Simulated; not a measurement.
# LaRu₂As₂: crystal structure

LaRu₂As₂ (space group I4/mmm, No. 139), with a = 4.165 Å and c = 10.563 Å. Cell and atoms were relaxed with PBEsol.

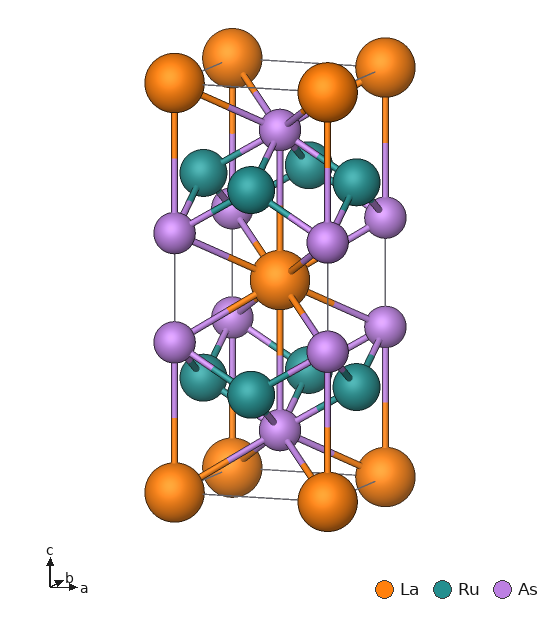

An atom on a face belongs half to this cell, one on an edge a quarter and one at a corner an eighth, since the neighbouring cells share it. That gives:

| element | place | drawn | share of each | atoms |
| --- | --- | --- | --- | --- |
| La | at a corner | 8 | 1/8 | 1 |
| La | inside | 1 | 1 | 1 |
| Ru | on a face | 8 | 1/2 | 4 |
| As | on an edge | 8 | 1/4 | 2 |
| As | inside | 2 | 1 | 2 |

So the cell holds 2 La, 4 Ru and 4 As, which is two formula units of LaRu₂As₂.

Its volume is 183.23 Å³ and the atoms in it weigh 981.78 u, so the density is 981.78 × 1.6605 / 183.23 = 8.90 g/cm³.

Whether LaRu₂As₂ takes this structure at room conditions isn't tested here.

Measured cost: 30 s on 4 threads of Arm Neoverse V1, shared host (cell relaxation, PBEsol, LaAs2Ru2, 5 atoms, k-mesh 8×8×8, cutoff 420 eV).
